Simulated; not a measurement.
# Monolayer P: surface electronic structure

How far below the vacuum do the levels of monolayer P lie, and where along the normal do they sit?

Calculated with an electronic-structure code; DFT, PBE, plane-wave PAW, default files, scalar-relativistic.

**1. Set-up**

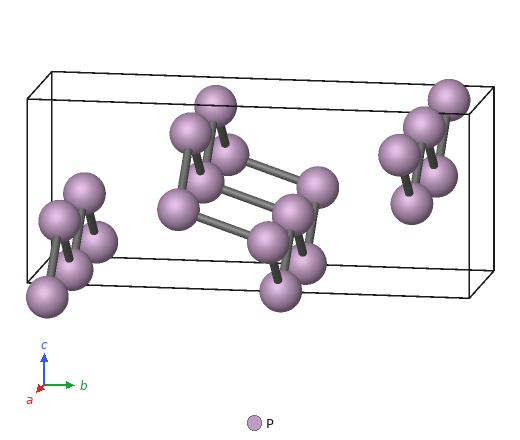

The starting structure, seen slightly off an axis (phosphorus pink). 2×1×1 cells are drawn. This picture shows the conventional cell, with its axes. Some periodic images of atoms are drawn too.

**2. The crystal that the slab is cut from**

The crystal itself, as given and without relaxation, is the reference for what the surface changes.

Input file input.yaml:

```yaml
crystal:
  lattice:
    - [1.6582, -5.242, 0.0]
    - [1.6582, 5.242, 0.0]
    - [0.0, 0.0, 4.3793]
  atoms:
    - { symbol: P, position: [0.39838, 0.60162, 0.41932] }
    - { symbol: P, position: [0.10162, 0.89838, 0.91932] }
    - { symbol: P, position: [0.60162, 0.39838, 0.58068] }
    - { symbol: P, position: [0.89838, 0.10162, 0.08068] }
kpoints:
  mp_grid: { grid: [8, 8, 6] }
scf:
  occupations: { method: fermi_dirac, width: 0.02 }
  n_extra_bands: 12
hamiltonian:
  xc: pbe
  pseudopotentials: { kind: paw }
output:
  forces: true
  stress: true
  efg: { contact_densities: true }
  dos:
    projected: true
    de: 0.05
    e_range: [-30, 12]
    nscf_kmesh: { grid: [12, 12, 10] }
```

On the command line:

```bash
> dft run input.yaml --threads 2 --pin off --max-ram 4096MiB --backend cpu --events-out ev --progress --plain --runs-dir out
```

Numbers of over 12 decimals in the logs are rounded to 6 here.

The program printed:

```text
scf.n_extra_bands = 12 over 10 filled bands (N_el = 20.0): the run solves 22 bands
Engine: dft, aarch64-unknown-linux-gnu
Pseudopotentials: kind: paw
Pseudopotential: P, paw, valence charge 5, recommended cutoff 420 eV (normal), P.paw
Functional definition: PBE
  parameter kappa = 0.804
  parameter beta = 0.066725
  exchange = pbe_x(kappa = kappa, mu = beta*pi^2/3)
  correlation = pbe_c(beta = beta)
Crystal: 4 atoms, lattice volume = 76.132 Å³
Basis set: ecut = 420 eV, 1491 PW (Γ), exchange–correlation on 80×80×60 points (8 copies of the dense FFT grid, shifted against one another)
Bands: 22, of which v1, the nominal top of the filled ones, is band 10 counted from 1 (9 counted from 0)
Symmetry: 8 space group operations
Space group: Cmce (ITA 64), of the structure as read, at distance tolerance 4.2e-5 Å
k-points: 84 of 384
Non-local potential: P, projectors of the file, l = 0: 2, l = 1: 2, l = 2: 2
PAW form: soft (Blöchl's): semilocal exchange-correlation on the pseudo side does not see the compensation charge
PAW one-centre angular grid: P, 110 points (default); XC on 64 Gauss nodes
Initial density: superposition of atomic densities (neutral atoms: chi_scale 0, normalization atom), corrected by the library's trained network
Initial wavefunctions: pseudopotential atomic-orbital guess
Functional: x = pbe(κ = 0.804, μ = 0.219515), c = pbe(β = 0.066725)
SCF iter   1: F=—  HF=-3022.654576 eV  |F-HF|=—  |Δ(HF+E_count)|=         —  Δρ=2.06e-3  dr2=2.10e-3  ethr=1.77e-3  ⟨swp⟩=7.4  Hψ=12172  notcnv=0  defer=75
preconditioner: auto → none  [insulator: Δε(μ)=0.153 eV  Ē_g=12.264 eV  σ=0.020 eV  W_gap=0.96  n_scr=12 (ndim 8)  ℏωp=19.0 eV  f_vac=0.000  D(μ)=0.03/eV (n_scr^D=0)  ε∞_Penn≈3.4]
SCF iter   2: F=—  HF=-3022.654118 eV  |F-HF|=—  |Δ(HF+E_count)|=   4.58e-4  Δρ=1.04e-3  dr2=6.96e-4  ethr=1.05e-5  ⟨swp⟩=3.2  Hψ=4113  notcnv=0  defer=459
SCF iter   3: F=—  HF=-3022.654067 eV  |F-HF|=—  |Δ(HF+E_count)|=   5.16e-5  Δρ=4.57e-4  dr2=1.45e-4  ethr=3.48e-6  ⟨swp⟩=2.0  Hψ=1856  notcnv=0  defer=459
SCF iter   4: F=—  HF=-3022.654079 eV  |F-HF|=—  |Δ(HF+E_count)|=   1.21e-5  Δρ=1.44e-4  dr2=1.17e-5  ethr=7.27e-7  ⟨swp⟩=2.8  Hψ=2535  notcnv=0  defer=459
SCF iter   5: F=—  HF=-3022.654090 eV  |F-HF|=—  |Δ(HF+E_count)|=   1.11e-5  Δρ=5.07e-5  dr2=2.26e-6  ethr=5.84e-8  ⟨swp⟩=2.3  Hψ=2043  notcnv=0  defer=459
SCF iter   6: F=—  HF=-3022.654090 eV  |F-HF|=—  |Δ(HF+E_count)|=   1.66e-8  Δρ=1.57e-5  dr2=4.18e-7  ethr=1.13e-8  ⟨swp⟩=2.6  Hψ=2401  notcnv=0  defer=459
SCF iter   7: F=-3022.654090 eV  HF=-3022.654090 eV  |F-HF|=4.69e-8  |Δ(HF+E_count)|=   1.19e-7  Δρ=6.11e-6  dr2=5.85e-8  ethr=5.00e-10  ⟨swp⟩=11.2  Hψ=10461  notcnv=0
SCF 1 converged in 7 iterations: F = -3022.654090 eV  dr2 = 5.85e-8
  greatest PAW one-centre occupation: 0.811 electrons in one spin orbital (limit 2), on the P atom at site 3 (counted from 0), in its partial waves of l = 0
NSCF: frozen V_eff on 258 k-points
SCF converged after 7 iterations
Free energy (F): -3022.654090 eV
Harris-Foulkes:  -3022.654090 eV  (|F-HF|=4.69e-8)
Internal energy: -3022.654029 eV  (E = F + TS)
E sigma→0 (E₀):  -3022.654059 eV
Entropy (-TS):   -0.000061 eV (-0.015 meV/atom)
Fermi energy:    7.739588 eV
--- Per-component energies (eV) ---
  E_band       = 17.198661
  E_kinetic    = 280.566184
  E_local      = -276.799596  (includes V_loc(G=0)·N_el)
  E_nonlocal   = 135.695849
  E_hartree    = 75.086869
  E_xc         = -245.372787
  E_vxc        = -242.313789  (∫ρ·V_xc dr)
  E_paw        = -2277.327696  (= ΣΔE_a)
  E_vpaw       = -30.121480  (= ΣTr[D̂ρ^β])
  E_aug_tail   = 0.000013  (compensation charges beyond the density's cutoff)
  E_ewald      = -714.502864
  E_smearing   = -0.000061  (= −TS)
  E_closure    = 0.000000  (closes the sum)
  Σ components = -3022.654090   (vs F -3022.654090, Δ=0.00e0)
--- Forces (eV/Å), atoms counted from 1 ---
  atom   1  P      0.00000000     0.09548889     0.05436474
  atom   2  P      0.00000000    -0.09548889     0.05436474
  atom   3  P      0.00000000    -0.09548889    -0.05436474
  atom   4  P      0.00000000     0.09548889    -0.05436474
  max |Σ_I F_I| component: 6.94e-18 eV/Å
--- Stress (GPa, compression-positive) ---
        1.649756       0.000000       0.000000
        0.000000       2.717338       0.000000
        0.000000       0.000000       1.972057
  P = ⅓ Tr σ = 2.1131 GPa (21.131 kbar)
--- PAW observables at the nuclei: V_zz in 10²¹ V/m², potentials from the cell's mean, atoms counted from 1 ---
  atom   1  P  V_zz =    -7.559841   η = 0.0422   by run symmetry: allowed
            electrostatic potential = -1493.031941 V   contact ρ = 16026.602996 e/Å³
  atom   2  P  V_zz =    -7.559841   η = 0.0422   by run symmetry: allowed
            electrostatic potential = -1493.031941 V   contact ρ = 16026.602996 e/Å³
  atom   3  P  V_zz =    -7.559841   η = 0.0422   by run symmetry: allowed
            electrostatic potential = -1493.031941 V   contact ρ = 16026.602996 e/Å³
  atom   4  P  V_zz =    -7.559841   η = 0.0422   by run symmetry: allowed
            electrostatic potential = -1493.031941 V   contact ρ = 16026.602996 e/Å³
--- Band table (eV; the first three rows and the last of 84) ---
  k-point 0: bands = [... 6 lower, 3.5994, 4.8064, 5.0828, 6.2872, 8.3968, 8.7542, 9.5192, 10.6493, ... 8 higher]
  k-point 1: bands = [... 6 lower, 3.7166, 5.0367, 5.4009, 5.8419, 8.7702, 9.3046, 9.5221, 10.3404, ... 8 higher]
  k-point 2: bands = [... 6 lower, 4.0395, 4.8448, 4.8953, 6.9630, 8.7991, 9.1425, 10.0038, 10.9962, ... 8 higher]
  k-point 83: bands = [... 6 lower, 5.0625, 5.0625, 6.0168, 6.0168, 9.0341, 9.0341, 10.2300, 10.2300, ... 8 higher]
```

Run time: 11 s. Hardware: 2 threads of Arm Neoverse V2, shared host; peak memory 0.45 GiB; 22 s of CPU time.

This step gave:

```yaml
free_energy: -3022.6541 eV
fermi_energy: 7.740 eV
gap_by_band_count: 0.1562 eV
symmetry_operations: 8
pressure: 2.113 GPa
zero_of_energy: Fermi level
share_of_occupied_states_in_no_projected_shell: 0.0157 of the occupied states in the window
dos_at_the_fermi_level: 0.0249 states/eV/cell
```

Maxima picked by a test of local sharpness, so broad peaks and shoulders can be missing; peaks within 0.45 eV of a curve's cut are left out. Valence peaks, by row:

```
photon energy (eV)  binding energy (eV)  height (% of the maximum within 13 eV)  main shell  its share (%)
              21.2                 9.85                                   42.63        P 3p          76.98
              21.2                  5.7                                     100        P 3p          97.69
              21.2                 4.25                                   91.44        P 3p          97.58
              21.2                 3.65                                   98.06        P 3p           97.7
              21.2                  1.9                                   93.75        P 3p          96.47
               100                 13.2                                   56.04        P 3s          73.45
               100                12.75                                   55.27        P 3s          74.01
               100                 9.85                                   76.79        P 3s             61
               100                  5.7                                     100        P 3p          88.98
               100                 4.25                                   91.83        P 3p           88.5
               100                 3.65                                   98.02        P 3p          89.02
               100                  1.9                                   98.14        P 3p          83.93
              1487                 13.2                                   83.78        P 3s          93.64
              1487                12.75                                    83.1        P 3s          93.81
              1487                 9.85                                     100        P 3s          89.28
              1487                  5.6                                   54.19        P 3p          56.94
              1487                 4.25                                   49.23        P 3p          59.12
              1487                  3.7                                   51.79        P 3p          60.11
              1487                  1.9                                   59.56        P 3s          50.48
              8048                 13.2                                   87.06        P 3s          98.77
              8048                12.75                                   86.47        P 3s           98.8
              8048                 9.85                                     100        P 3s          97.84
              8048                  5.5                                   32.88        P 3s          82.62
              8048                 4.25                                   27.91        P 3s          79.02
              8048                  3.7                                   28.91        P 3s          78.33
              8048                  1.9                                   38.88        P 3s          84.74
```

The spectra weight each projected shell by its atomic cross section (Dirac–Hartree–Slater) and angular factor, for unpolarised light with the analyser at 90° from the beam. Broadening, on top of any smearing of the DOS itself: a Gaussian of 0.3 eV and a Lorentzian of 0.1 eV plus 0 times the binding energy (full widths), Fermi edge at 20 K. Curves are cut 10 eV under the photon energy, above any shell that the free atom's threshold puts out of reach, or at the lower edge of the window: 11.2 eV at 21.2 eV, 17.4 eV at 100 eV, 17.4 eV at 1486.7 eV and 17.4 eV at 8047.8 eV. Dipole terms alone, which is rough above 3 keV; no background, satellites or final-state effects.

Share of each shell in the spectrum's area (%), by photon energy:

```
shell  21.2 eV  100 eV  1486.7 eV  8047.8 eV
 P 3s      5.5    34.0       73.3       93.7
 P 3p     94.5    66.0       26.7        6.3
```

The DOS rests on a finite mesh, so a small value at the Fermi level is uncertain. At the Fermi level the DOS is 0.02 states/eV a cell, a small value.

**3. Relaxing the atoms**

Levels and vacuum steps follow bond lengths, so the atoms are relaxed first. A dispersion term is on.

The cell differs from the one that the last finished run ended in (a 5.498 → 4.379 Å, b 5.498 → 3.316 Å, c 4.379 → 17.131 Å, γ 144.9 → 90.0°).

Input file input.yaml:

```yaml
crystal:
  lattice:
    - [4.3793, 0.0, 0.0]
    - [0.0, 3.3164, 0.0]
    - [0.0, 0.0, 17.13076816]
  atoms:
    - { symbol: P, position: [0.41932, 0.0, 0.562191261] }
    - { symbol: P, position: [0.08068, 0.5, 0.562191261] }
    - { symbol: P, position: [0.91932, 0.5, 0.437808739] }
    - { symbol: P, position: [0.58068, 0.0, 0.437808739] }
kpoints:
  mp_grid: { grid: [6, 6, 1] }
scf:
  occupations: { method: fermi_dirac, width: 0.02 }
  n_extra_bands: 8
hamiltonian:
  xc: pbe
  pseudopotentials: { kind: paw }
  dispersion: d3bj
output:
  forces: true
  write_potential: true
  volumetric_format: []
relax:
  f_tol: 0.03
  max_steps: 45
  cell: { fix: [c, alpha, beta] }
```

The program printed:

```text
[...]
Crystal: 4 atoms, lattice volume = 248.799 Å³
Basis set: ecut = 420 eV, 4905 PW (Γ), exchange–correlation on 60×48×240 points (8 copies of the dense FFT grid, shifted against one another)
Bands: 18, of which v1, the nominal top of the filled ones, is band 10 counted from 1 (9 counted from 0)
Symmetry: 8 space group operations
[...]
k-points: 16 of 36
[...]
SCF iter   1: F=—  HF=-3023.613260 eV  |F-HF|=—  |Δ(HF+E_count)|=         —  Δρ=1.54e-3  dr2=7.16e-3  ethr=1.77e-3  ⟨swp⟩=11.0  Hψ=2514  notcnv=0
[...]
SCF iter   6: F=-3023.612946 eV  HF=-3023.612946 eV  |F-HF|=5.77e-10  |Δ(HF+E_count)|=   3.69e-7  Δρ=8.43e-7  dr2=2.42e-9  ethr=5.00e-10  ⟨swp⟩=11.0  Hψ=1820  notcnv=0
SCF 1 converged in 6 iterations: F = -3023.612946 eV  dr2 = 2.42e-9
[...]
relax step   1: F+E_penalty+E_count = -3023.61294560 eV  Δ(F+E_penalty+E_count) = +0.000e0 eV  max|allowed force component| = 2.653e-2 eV/Å  Δτ_max = 0.0000 Å  P = -0.037 GPa  Ω = 248.799 Å³  fix = [c, alpha, beta]  reactions: c -0.079 GPa  (6 SCF iters, dr2 threshold 1.00e-7 eV, accepted)
Crystal: 4 atoms, lattice volume = 249.027 Å³
Basis set: ecut = 420 eV, 4909 PW (Γ), exchange–correlation on 60×48×240 points (8 copies of the dense FFT grid, shifted against one another)
[...]
iter 1 solved again at ethr=3.21e-7 eV; its pass at ethr=3.10e-3 eV (dr2=6.42e-5 eV) is discarded
[...]
SCF iter   5: F=-3023.613525 eV  HF=-3023.613525 eV  |F-HF|=7.16e-10  |Δ(HF+E_count)|=   2.60e-9  Δρ=6.62e-7  dr2=1.00e-9  ethr=1.38e-10  ⟨swp⟩=10.0  Hψ=1677  notcnv=0
SCF 2 converged in 5 iterations: F = -3023.613525 eV  dr2 = 1.00e-9
relax step   2: F+E_penalty+E_count = -3023.61352501 eV  Δ(F+E_penalty+E_count) = -5.794e-4 eV  max|allowed force component| = 2.313e-2 eV/Å  Δτ_max = 0.0016 Å  P = -0.008 GPa  Ω = 249.027 Å³  energy of the carried Pulay correction = -8.788e-6 eV  fix = [c, alpha, beta]  reactions: c -0.029 GPa  (5 SCF iters, dr2 threshold 2.76e-8 eV, accepted)
Crystal: 4 atoms, lattice volume = 250.386 Å³
Basis set: ecut = 420 eV, 4949 PW (Γ), exchange–correlation on 60×48×240 points (8 copies of the dense FFT grid, shifted against one another)
[...]
SCF iter   7: F=-3023.613854 eV  HF=-3023.613854 eV  |F-HF|=1.82e-12  |Δ(HF+E_count)|=  5.09e-11  Δρ=2.36e-8  dr2=1.32e-12  ethr=1.00e-12  ⟨swp⟩=7.8  Hψ=1315  notcnv=0
SCF 3 converged in 7 iterations: F = -3023.613854 eV  dr2 = 1.32e-12
[...]
relax step   3: F+E_penalty+E_count = -3023.61385368 eV  Δ(F+E_penalty+E_count) = -3.287e-4 eV  max|allowed force component| = 2.160e-2 eV/Å  Δτ_max = 0.0066 Å  P = +0.009 GPa  Ω = 250.386 Å³  energy of the carried Pulay correction = -6.517e-5 eV  fix = [c, alpha, beta]  reactions: c +0.052 GPa  (7 SCF iters, accepted)
[...]
SCF iter   1: F=—  HF=-3023.613924 eV  |F-HF|=—  |Δ(HF+E_count)|=         —  Δρ=6.14e-6  dr2=9.25e-9  ethr=3.73e-6  ⟨swp⟩=3.2  Hψ=3373  notcnv=0
eigensolver tolerance schedule: the retry pair's looser diagonalisation over-reported the residual by 80625.45 of it (diagonalisation noise at an unbounded share of the residual, at the tolerance the schedule requests for it); recorded, not acted on — ethr = c·dr2/N_el stays at c = 1.0e-1
[...]
SCF iter   2: F=—  HF=-3023.613943 eV  |F-HF|=—  |Δ(HF+E_count)|=   1.91e-5  Δρ=3.11e-6  dr2=2.39e-9  ethr=4.62e-11  ⟨swp⟩=4.9  Hψ=829  notcnv=0
[...]
SCF iter   4: F=-3023.613944 eV  HF=-3023.613944 eV  |F-HF|=3.37e-10  |Δ(HF+E_count)|=   2.52e-7  Δρ=9.09e-8  dr2=1.13e-11  ethr=1.00e-12  ⟨swp⟩=13.1  Hψ=2009  notcnv=0
SCF 4 converged in 4 iterations: F = -3023.613944 eV  dr2 = 1.13e-11
relax step   4: F+E_penalty+E_count = -3023.61394445 eV  Δ(F+E_penalty+E_count) = -9.077e-5 eV  max|allowed force component| = 2.158e-2 eV/Å  Δτ_max = 0.0000 Å  P = +0.009 GPa  Ω = 250.386 Å³  fix = [c, alpha, beta]  reactions: c +0.053 GPa  stress off target by 3.04e-2 GPa on what of the cell is left free  SCF on the basis re-selected at this cell (its energy is not comparable with the rows above)  (4 SCF iters)
basis re-selected at this cell: Δ(F+E_penalty+E_count) = -9.077e-5 eV, ΔP = +0.001 GPa vs the last step (what re-selecting the basis moved, of the pressure what is left beyond the Pulay correction that the steps carried, after the strain that the cell walked since its last selection, with what the two solves' SCF thresholds leave and, on support functions, any second-order correction that the steps lacked; it is no m [...]
WARN: The output density's exchange-correlation potential varies sharply where the density is thin. Do not read a vacuum level from v_tot or v_xc, or from such a field of the output density. On a cell that repeats whose density bears no net charge and no dipole along the vacuum's axis use v_es (v_loc + v_h of the components); under efield.dipole_correction with no amplitude use v_es + v_field, which holds any externa [...]
SCF converged after 4 iterations
Free energy (F): -3023.613944 eV
[...]
Internal energy: -3023.613944 eV  (E = F + TS)
E sigma→0 (E₀):  -3023.613944 eV
Fermi energy:    -0.874379 eV
[...]
--- Forces (eV/Å), atoms counted from 1 ---
  atom   1  P     -0.00204545     0.00000000     0.02158233
  atom   2  P      0.00204545     0.00000000     0.02158233
  atom   3  P     -0.00204545     0.00000000    -0.02158233
  atom   4  P      0.00204545     0.00000000    -0.02158233
  max |Σ_I F_I| component: 8.33e-17 eV/Å
--- Stress (GPa, compression-positive) ---
        0.005952       0.000000       0.000000
        0.000000      -0.030430       0.000000
        0.000000       0.000000       0.052820
  P = ⅓ Tr σ = 0.0094 GPa (0.094 kbar)
--- Band table (eV; the first three rows and the last of 16) ---
  k-point 0: bands = [... 6 lower, -4.7870, -3.1177, -3.0677, -1.2449, -0.5038, 0.2457, 1.4009, 2.1691, ... 4 higher]
  k-point 1: bands = [... 6 lower, -5.6629, -4.0963, -2.9804, -1.3995, -0.1876, 0.7787, 2.4930, 2.8734, ... 4 higher]
  k-point 2: bands = [... 6 lower, -4.8595, -4.0231, -3.1199, -2.2457, -0.2732, 0.6691, 0.9182, 1.4362, ... 4 higher]
  k-point 15: bands = [... 6 lower, -6.1394, -6.1394, -2.5682, -2.5682, 1.1569, 1.1569, 3.0412, 3.0412, ... 4 higher]
--- Relaxed structure (3 steps of the walk, 3 accepted, 1 SCFs on fresh bases) ---
  F+E_penalty+E_count = -3023.61394445 eV   max|allowed force component| = 2.158e-2 eV/Å   (the final SCF, on the basis selected at the relaxed cell)
  cell:  # Å, volume = 250.3857 Å³
    - [4.421104, 0.0, 0.0]
    - [0.0, 3.305993, 0.0]
    - [0.0, 0.0, 17.13076816]
  atoms:
    - { symbol: P, position: [0.417908, 0, 0.561893] }
    - { symbol: P, position: [0.082092, 0.5, 0.561893] }
    - { symbol: P, position: [0.917908, 0.5, 0.438107] }
    - { symbol: P, position: [0.582092, 0, 0.438107] }
```

Wall time 7.2 s (2 threads); peak memory 0.45 GiB.

The steps of the relaxation:

```
step  energy less that of the first step (eV)  largest force component (eV/Å)  pressure (GPa)  volume (Å³)
   1                                   0.0000                          0.0265           -0.04       248.80
   2                                  -0.0006                          0.0231           -0.01       249.03
   3                                  -0.0009                          0.0216            0.01       250.39
  4*                                  -0.0010                          0.0216            0.01       250.39
```

Relaxation steps marked * repeat the geometry before them on a plane-wave basis chosen anew for their cell, so energy and pressure can jump there.

Forces are held to the 8 operations that the run works with; a distortion that breaks them can't arise in this run.

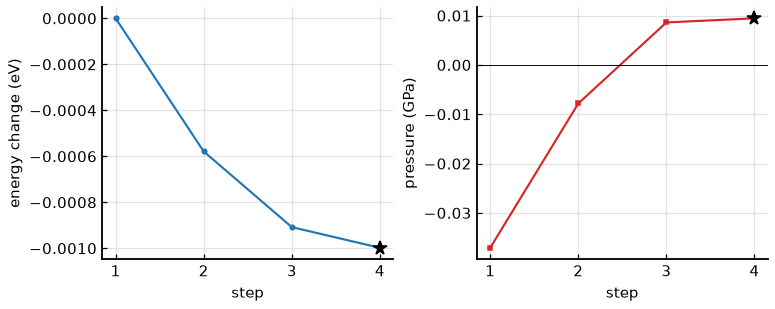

Energy and pressure along the relaxation. Stars mark steps on a basis chosen anew.

```
cell as run  before  after  change
      a (Å)   4.379  4.421  +1.0 %
      b (Å)   3.316  3.306  -0.3 %
```

Final coordinates:

```xyz
4
Lattice="4.4211 0.0000 0.0000 0.0000 3.3060 0.0000 0.0000 0.0000 17.1308" Properties=species:S:1:pos:R:3
P     1.8476    0.0000    9.6257
P     0.3629    1.6530    9.6257
P     4.0582    1.6530    7.5051
P     2.5735    0.0000    7.5051
```

A gap read on the k-mesh alone can miss the band edges.

Numbers from this step:

| Property | Result |
| --- | --- |
| free energy | -3023.6139 eV |
| Fermi energy | -0.8744 eV |
| pressure | 0.009447 GPa |
| gap on the k-mesh | 0.7411 eV |
| ionisation potential, upper face | 4.904 eV |
| upper vacuum level less the lowest empty level (Kohn–Sham affinity) | 4.163 eV |
| ionisation potential, lower face | 4.904 eV |

The relaxation ends with a largest force component of 0.022 eV/Å.

[end of part 1 of 3]

[Logs are printed without paths, hosts, clocks, repeated set-up lines and the standing remarks that a program may print on its own settings, such as how far it seeks lower states.]

[Hosts, paths, dates, database ids (printed as entryN), source tags and the programs' standing remarks are cut or masked in the printed files.]

[Maps of the electrostatic potential energy from the program leave out the sawtooth potential of an applied field or a dipole correction, so their vacuum need not be flat; work functions include it.]
